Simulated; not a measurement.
# How far exchange reaches in NiO

NiO (space group Fm3̄m, No. 225); a = 4.172 Å. The couplings belong to the antiferromagnetic state, calculated with the PBEsol+U functional (a plane-wave cutoff of 420 eV and 12 × 12 × 6 k-points for the magnetic cell of 4 atoms), with U = 6 eV on Ni d; the moments are 1.64 μB on Ni, counted near the atoms alone. They come from small turns of the moments, whose directions were held while everything else could respond. Energies follow E = −Σ J(ij) e(i)·e(j) over all i ≠ j (each pair enters twice) with unit vectors e; J > 0 favours parallel moments.

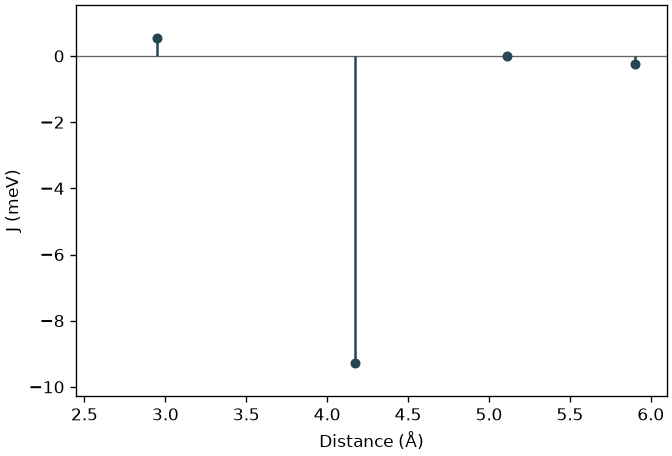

The strongest coupling, −9.29 meV, joins Ni–Ni pairs 4.17 Å apart (6 neighbours) and favours antiparallel moments. That isn't the nearest pair: at 2.95 Å the coupling is 0.63 meV. No pair farther apart than 4.17 Å has more than a tenth of the largest coupling (pairs were taken out to 9.3 Å). As a check, the couplings were set against total energies of other collinear orders: the costlier of the two lies 130.0 meV a magnetic atom above this state in self-consistent runs, and 114.5 meV by the couplings. The measured Néel temperature is about 523 K (arXiv:1210.6675).

Measured cost of the runs behind these results (PBEsol+U, spin-polarised, NiO, cutoff 420 eV), all on 4 threads of Arm Neoverse V1, shared host:

| run | atoms | k-mesh | wall time |
| --- | --- | --- | --- |
| SCF | 2 | 12×12×12 | 3.1 s |
| SCF | 4 | 12×6×12 | 2.3 s |
| SCF, exchange couplings and bands, from a saved state | 4 | 12×12×6 | 12 min |

Each time is that of one step. Some steps read the files of earlier runs, which need not all be listed here.
